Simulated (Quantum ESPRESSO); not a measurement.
# The crystal structure of KI

KI, cubic, space group Pm3̄m (No. 221), with a = 4.121 Å. The picture shows the structure after relaxing cell and atoms with LDA in Quantum ESPRESSO.

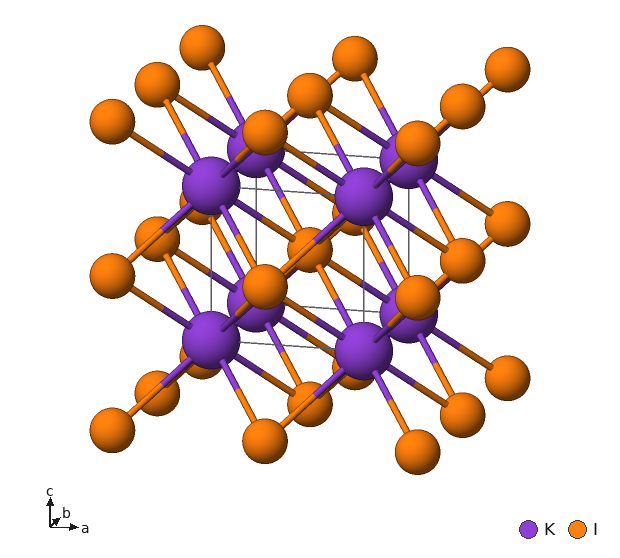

The frame is the conventional cell. Atoms beyond the cell are drawn where they complete the neighbours of those inside.

## Read from the plot

1. How many I atoms surround each K, and how are they arranged?
2. And seen from I: to which atoms is it bound?
3. Which formula do these two numbers give?

## Answers

1. Eight I, at the corners of a regular cube, 3.57 Å away.
2. To eight K.
3. Each K has 8 bonds to I and each I has 8 to K, so there is 8/8 = 1 I for each K: KI.

KI normally takes another structure (Fm3̄m).

Measured cost: 37 s on 4 MPI ranks of Arm Neoverse V1, shared host (Quantum ESPRESSO's pw.x, cell relaxation, LDA, KI, 2 atoms, k-mesh 6×6×6, cutoff 72 Ry).

[This study's Quantum ESPRESSO runs used version 7.5.]
